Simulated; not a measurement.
# Single-point calculation of CH10N2Si

CH10N2Si, computed with RKS PBE0-D4/def2-TZVPP.

The geometry is the reactant side of a reaction. The reaction was set up to form Si1–H8 and N2–H7 and to break Si1–N2 and H7–H8 (atoms counted from 1 in the order of the input); sticks are drawn by distance alone. The geometry comes from this level: PBE0-D4/def2-TZVP.

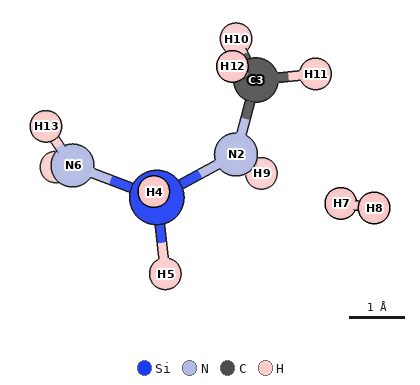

Fig. 1: The input geometry (ball-and-stick view, seen at a tilt; atoms are numbered from 1 in the order of the input).

Results in brief:

| quantity | value |
| --- | --- |
| outcome | converged |
| total energy | −12052.2269 eV |
| mean-field energy | −12052.0217 eV |
| dispersion energy | −0.2051 eV |
| SCF solution under orbital rotations | stable |
| HOMO | −6.65 eV |
| LUMO | 0.68 eV |
| hardware | 8 threads of Arm Neoverse V2, 23 GiB of memory available, shared host |
| wall time | 1.4 s (CPU time 9.3 s) |
| peak memory | 0.65 GiB |

Input file:
```yaml
crystal:
  periodic: [false, false, false]
  atoms:
    - {symbol: Si, position_ang: [-0.282483, 0.176296, 1.198092]}
    - {symbol: N, position_ang: [0.294343, -0.610639, -0.214066]}
    - {symbol: C, position_ang: [-0.016269, -0.196129, -1.563202]}
    - {symbol: H, position_ang: [0.077842, 1.613092, 1.076626]}
    - {symbol: H, position_ang: [0.408373, -0.532816, 2.304933]}
    - {symbol: N, position_ang: [-1.961157, 0.209171, 1.553099]}
    - {symbol: H, position_ang: [2.779831, 0.278816, -0.556429]}
    - {symbol: H, position_ang: [3.438000, 0.508817, -0.829999]}
    - {symbol: H, position_ang: [0.584386, -1.572481, -0.139033]}
    - {symbol: H, position_ang: [-0.916979, -0.671482, -1.972507]}
    - {symbol: H, position_ang: [0.815308, -0.402735, -2.244062]}
    - {symbol: H, position_ang: [-0.181284, 0.884915, -1.582538]}
    - {symbol: H, position_ang: [-2.555571, 0.936206, 1.192331]}
    - {symbol: H, position_ang: [-2.484140, -0.621131, 1.776856]}
basis:
  gaussian: {orbitals: def2-TZVPP}
hamiltonian: {xc: pbe0, dispersion: d4}
output: {orbitals: {seedname: orbitals}}
```

Launched with:
```bash
dft run in.yaml --threads 8 --pin off --events-out ev --progress --plain --max-ram 19148MiB
```

The program's output:
```
Functional definition: PBE0
  name "PBE0"
  cite "Adamo & Barone, J. Chem. Phys. 110, 6158 (1999) doi:10.1063/1.478522"
  cite "Perdew, Burke & Ernzerhof, Phys. Rev. Lett. 77, 3865 (1996) doi:10.1103/PhysRevLett.77.3865"
  parent pbe
  parameter a = 0.25
  parameter kappa = 0.804
  parameter beta = 0.06672455060314922
  exchange = (1 - a)*pbe_x(kappa = kappa, mu = beta*pi^2/3) + a*exact_x
  correlation = pbe_c(beta = beta)
1371 factors; their error is unknown
mean field evaluation 1: about -12040.0437 eV, gradient 7.9e1 eV
mean field evaluation 2: about -12026.9605 eV, gradient 1.1e2 eV
mean field evaluation 4: about -12051.9493 eV, gradient 5.3e0 eV
mean field evaluation 8: about -12052.0041 eV, gradient 7.8e-2 eV
mean field evaluation 16: about -12052.0217 eV, gradient 1.6e-5 eV
mean field -12052.02167634 eV, -442.9036274519 hartree, gradient 1.6e-5 eV, S^2 0.000000; 0 other end points of the search recorded, 0 dependent functions left out
reference -12052.02171350 eV, -442.9036288172 hartree; 22, 22 occupied and 253, 253 virtual orbitals, 1371 factors
Total energy: -12052.22685988 eV, -442.9111678078 hartree
```

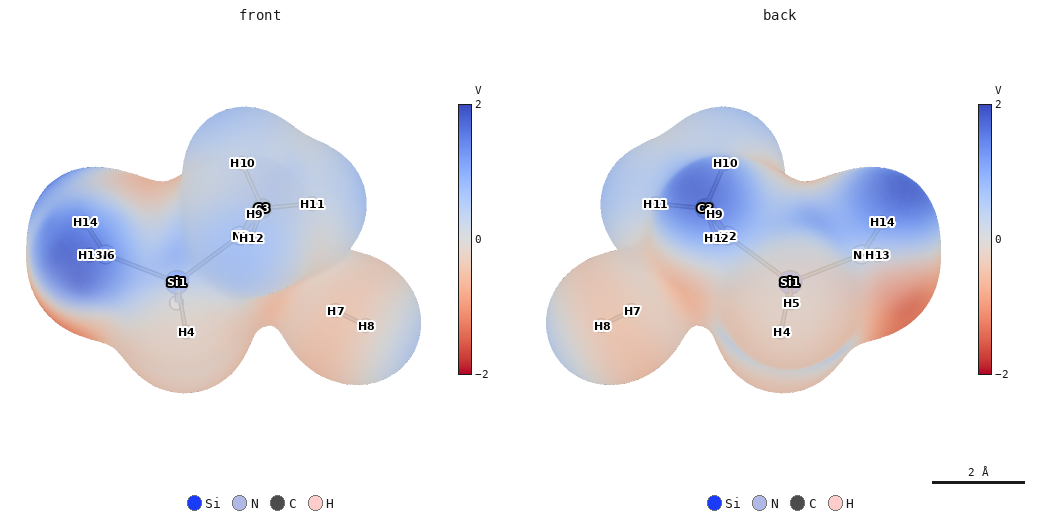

Fig. 2: The molecular electrostatic potential painted on the density surface at 0.002 e/bohr³, seen at a tilt and from behind; the colour scale runs from red (negative) to blue (positive).

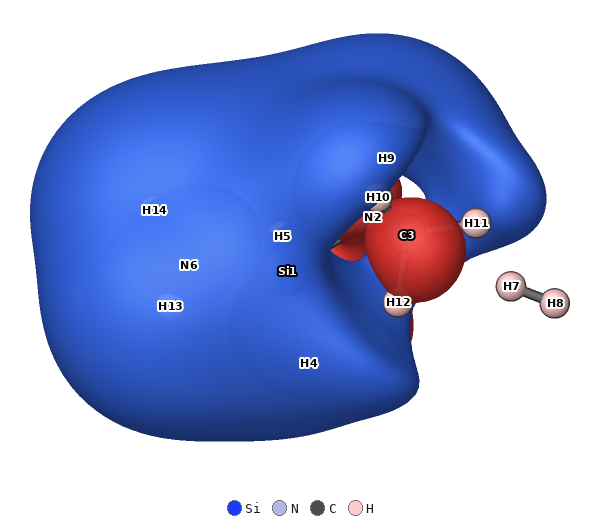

Fig. 3: One frontier orbital at ±0.05 Å⁻³ᐟ² (red and blue are the two phases), seen from the side. The LUMO, at 0.68 eV. It lies mainly on Si1 (25 %), H13 (15 %), H14 (15 %) and N6 (10 %).

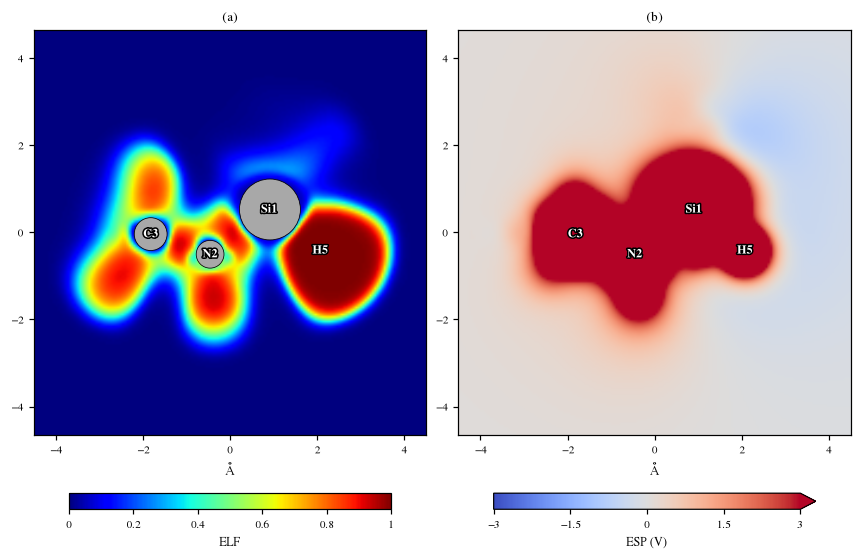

Fig. 4: (a) electron localisation function; (b) electrostatic potential on the plane of atoms N2, Si1 and H5. Grey discs, where drawn, cover atomic cores. Si–H (1.48 Å): the ELF climbs to about 1 towards the hydrogen, as it does in any bond to H.

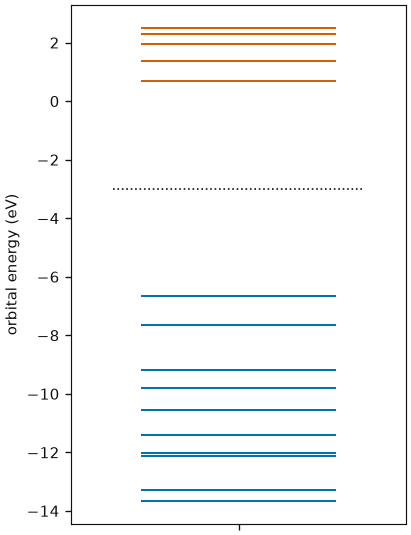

Fig. 5: Orbital energies near the frontier; the dotted line parts filled from empty levels, and levels within 0.02 eV of each other stand side by side. Highest filled −6.65 eV, lowest empty 0.68 eV, 7.33 eV apart.
